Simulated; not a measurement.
LaSi: single-point calculation

LaSi (Cmcm, 8 atoms in the cell), computed with DFT PBE, scalar-relativistic, plane waves, PAW, no spin polarisation.

The structure derives from a Materials Project entry.

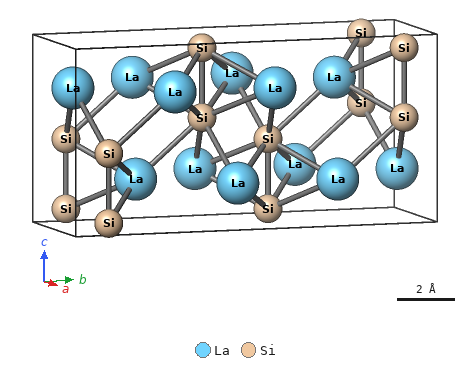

Fig. 1: The structure as given in the input (ball-and-stick view of the cell 2 times as large as that of the calculation, set on its symmetry axes, seen slightly off an axis). An atom can appear more than once, as a periodic image.

Input:
```yaml
crystal:
  lattice:
    - [2.31010874, -6.74813887, 0.0]
    - [2.31010874, 6.74813887, 0.0]
    - [0.0, 0.0, 6.66811419]
  atoms:
    - { symbol: La, position: [0.27498456, 0.72501544, 0.25] }
    - { symbol: La, position: [0.72501544, 0.27498456, 0.75] }
    - { symbol: La, position: [0.55148316, 0.44851684, 0.25] }
    - { symbol: La, position: [0.44851684, 0.55148316, 0.75] }
    - { symbol: Si, position: [0.09131635, 0.90868365, 0.93612731] }
    - { symbol: Si, position: [0.90868365, 0.09131635, 0.06387269] }
    - { symbol: Si, position: [0.90868365, 0.09131635, 0.43612731] }
    - { symbol: Si, position: [0.09131635, 0.90868365, 0.56387269] }
basis:
  ecutwfc: 420
kpoints:
  mp_grid: { grid: [4, 4, 4] }
hamiltonian:
  xc: pbe
scf:
  occupations: { method: gaussian, width: 0.1 }
output:
  forces: true
  stress: true
  eigenvalues: true
```

Launch command:
```bash
dft run input.yaml --threads 8 --pin off --max-ram 14336MiB --backend cpu --events-out ev --progress --plain --runs-dir out
```

Log:
```
Engine: dft, aarch64-unknown-linux-gnu
Pseudopotentials: kind: paw
Pseudopotential: La, paw, valence charge 11, recommended cutoff 420 eV (normal), La.paw
Pseudopotential: Si, paw, valence charge 4, recommended cutoff 420 eV (normal), Si.paw
Functional definition: PBE
  parameter kappa = 0.804
  parameter beta = 0.06672455060314922
  exchange = pbe_x(kappa = kappa, mu = beta*pi^2/3)
  correlation = pbe_c(beta = beta)
Crystal: 8 atoms, lattice volume = 207.898 Å³
Basis set: ecut = 420 eV, 4075 PW (Γ), exchange–correlation on 96×96×90 points (8 copies of the dense FFT grid, shifted against one another)
Bands: 38, of which v1, the nominal top of the filled ones, is band 30 counted from 1 (29 counted from 0)
Symmetry: 8 space group operations
Space group: Cmcm (ITA 63), of the structure as read, at distance tolerance 5.9e-5 Å
k-points: 21 of 64
Non-local potential: La, projectors of the file, l = 0: 3, l = 1: 2, l = 2: 2, l = 3: 3
Non-local potential: Si, projectors of the file, l = 0: 2, l = 1: 2, l = 2: 2
PAW form: soft (Blöchl's): semilocal exchange-correlation on the pseudo side does not see the compensation charge
PAW one-centre angular grid: La, 590 points (default); XC on 64 Gauss nodes
PAW one-centre angular grid: Si, 110 points (default); XC on 64 Gauss nodes
Initial density: superposition of atomic densities (neutral atoms: chi_scale 0, normalization atom), corrected by the library's trained network
Initial wavefunctions: pseudopotential atomic-orbital guess
Functional: x = pbe(κ = 0.804, μ = 0.2195149727645171), c = pbe(β = 0.06672455060314922)
SCF iter   1: F=—  HF=-27549.633906 eV  |F-HF|=—  |Δ(HF+E_count)|=         —  Δρ=3.24e-3  dr2=9.48e-2  ethr=1.77e-3  ⟨swp⟩=7.2  Hψ=4068  notcnv=0
preconditioner: auto → Kerker (q_TF=auto, 2.218 Å⁻¹)  [metal: Δε(μ)=0.039 eV  Ē_g=10.409 eV  σ=0.100 eV  W_gap=0.21  n_scr=44 (ndim 8)  ℏωp=18.6 eV  f_vac=0.000  D(μ)=5.99/eV (n_scr^D=44)]
SCF iter   2: F=—  HF=-27549.622820 eV  |F-HF|=—  |Δ(HF+E_count)|=   1.11e-2  Δρ=1.85e-3  dr2=2.49e-2  ethr=1.58e-4  ⟨swp⟩=2.8  Hψ=1112  notcnv=0  defer=47
SCF iter   3: F=—  HF=-27549.620690 eV  |F-HF|=—  |Δ(HF+E_count)|=   2.13e-3  Δρ=4.17e-4  dr2=1.15e-3  ethr=4.15e-5  ⟨swp⟩=2.2  Hψ=981  notcnv=0  defer=47
SCF iter   4: F=—  HF=-27549.620570 eV  |F-HF|=—  |Δ(HF+E_count)|=   1.20e-4  Δρ=1.10e-4  dr2=4.07e-5  ethr=1.91e-6  ⟨swp⟩=2.1  Hψ=1298  notcnv=0  defer=47
SCF iter   5: F=—  HF=-27549.620600 eV  |F-HF|=—  |Δ(HF+E_count)|=   3.03e-5  Δρ=2.60e-5  dr2=2.06e-6  ethr=6.79e-8  ⟨swp⟩=2.6  Hψ=1343  notcnv=0  defer=47
SCF iter   6: F=-27549.620600 eV  HF=-27549.620600 eV  |F-HF|=1.41e-8  |Δ(HF+E_count)|=   1.97e-7  Δρ=6.58e-6  dr2=8.64e-8  ethr=1.67e-10  ⟨swp⟩=15.3  Hψ=5032  notcnv=0
SCF 1 converged in 6 iterations: F = -27549.620600 eV  dr2 = 8.64e-8
  greatest PAW one-centre occupation: 0.972 electrons in one spin orbital (limit 2), on the La atom at site 3 (counted from 0), in its partial waves of l = 0
SCF converged after 6 iterations
Free energy (F): -27549.620600 eV
Harris-Foulkes:  -27549.620600 eV  (|F-HF|=1.41e-8)
Internal energy: -27549.587537 eV  (E = F + TS)
E sigma→0 (E₀):  -27549.604068 eV
Entropy (-TS):   -0.033064 eV (-4.133 meV/atom)
Fermi energy:    10.500257 eV
--- Per-component energies (eV) ---
  E_band       = -114.412133
  E_kinetic    = 929.054902
  E_local      = -1382.640710  (includes V_loc(G=0)·N_el)
  E_nonlocal   = 482.072586
  E_hartree    = 449.147002
  E_xc         = -779.528721
  E_vxc        = -779.188682  (∫ρ·V_xc dr)
  E_paw        = -23714.775242  (= ΣΔE_a)
  E_vpaw       = -262.008472  (= ΣTr[D̂ρ^β])
  E_aug_tail   = 0.000025  (compensation charges beyond the density's cutoff)
  E_ewald      = -3532.917378
  E_smearing   = -0.033064  (= −TS)
  E_closure    = -0.000000  (closes the sum)
  Σ components = -27549.620600   (vs F -27549.620600, Δ=0.00e0)
--- Forces (eV/Å), atoms counted from 1 ---
  atom   1  La     0.00000000    -0.05424014     0.00000000
  atom   2  La     0.00000000     0.05424014     0.00000000
  atom   3  La     0.00000000     0.02556236     0.00000000
  atom   4  La     0.00000000    -0.02556236     0.00000000
  atom   5  Si     0.00000000     0.02362674     0.02211105
  atom   6  Si     0.00000000    -0.02362674    -0.02211105
  atom   7  Si     0.00000000    -0.02362674     0.02211105
  atom   8  Si     0.00000000     0.02362674    -0.02211105
  max |Σ_I F_I| component: 3.47e-18 eV/Å
--- Stress (GPa, compression-positive) ---
       -1.132556       0.000000       0.000000
        0.000000      -0.581855       0.000000
        0.000000       0.000000      -1.145280
  P = ⅓ Tr σ = -0.9532 GPa (-9.532 kbar)
--- Band table (eV; the first three rows and the last of 21) ---
  k-point 0: bands = ["-22.1102", "-22.0439", "-21.9597", "-21.8790", "-6.3560", "-6.3153", "-6.1620", "-5.8927", "-5.8768", "-5.7977", "-5.6792", "-5.5807", "-5.5617", "-5.4452", "-5.3473", "-5.3096", "0.8920", "2.9956", "3.8672", "5.4114", "6.5500", "6.7136", "8.3748", "8.4660", "8.6113", "8.9834", "9.3073", "9.6627", "9.7336", "10.3808", "10.6383", "11.0498", "11.2414", "11.5750", "11.8023", "11.8143", "11.9140", "11.9389"]
  k-point 1: bands = ["-22.0994", "-22.0526", "-21.9492", "-21.8921", "-6.3825", "-6.2272", "-6.1685", "-5.8692", "-5.7947", "-5.7896", "-5.6880", "-5.6144", "-5.6060", "-5.4904", "-5.3641", "-5.3506", "1.1250", "2.5159", "4.0697", "4.9726", "7.0885", "7.2847", "8.2062", "8.4325", "8.6454", "8.8378", "9.4834", "9.6956", "9.9402", "10.1900", "10.7743", "10.8104", "11.1098", "11.4199", "11.5361", "11.5951", "11.6707", "12.1309"]
  k-point 2: bands = ["-22.0750", "-22.0750", "-21.9220", "-21.9220", "-6.3367", "-6.3367", "-5.8666", "-5.8666", "-5.8161", "-5.8161", "-5.6616", "-5.6616", "-5.6432", "-5.6432", "-5.3587", "-5.3587", "1.7359", "1.7359", "4.4369", "4.4369", "7.9887", "7.9887", "8.2049", "8.2049", "8.3937", "8.3937", "9.5683", "9.5683", "10.0814", "10.0814", "10.8563", "10.8563", "11.1702", "11.1702", "11.5401", "11.5401", "11.8747", "11.8747"]
  k-point 20: bands = ["-22.0604", "-22.0604", "-21.9373", "-21.9373", "-6.0882", "-6.0882", "-5.9112", "-5.9112", "-5.8750", "-5.8750", "-5.7113", "-5.7113", "-5.5979", "-5.5979", "-5.5349", "-5.5349", "1.8578", "1.8578", "4.2669", "4.2669", "8.0604", "8.0604", "8.1563", "8.1563", "8.5218", "8.5218", "9.8036", "9.8036", "9.8244", "9.8244", "10.0455", "10.0455", "11.3482", "11.3482", "12.0142", "12.0142", "12.1798", "12.1798"]
```

Summary:

```tsv
quantity	value
outcome	converged
space group (tolerance 0.01 Å)	Cmcm (63)
electrons treated	60
free energy	−27549.6206 eV
Fermi energy	10.500 eV
gap on the k-point mesh	none (metallic)
pressure	−0.95 GPa
largest force (length of the vector)	0.054 eV/Å
hardware	8 threads of Arm Neoverse V1, 24 GiB of memory available, shared host
wall time	2.2 s (CPU time 15 s)
peak memory	0.86 GiB
```
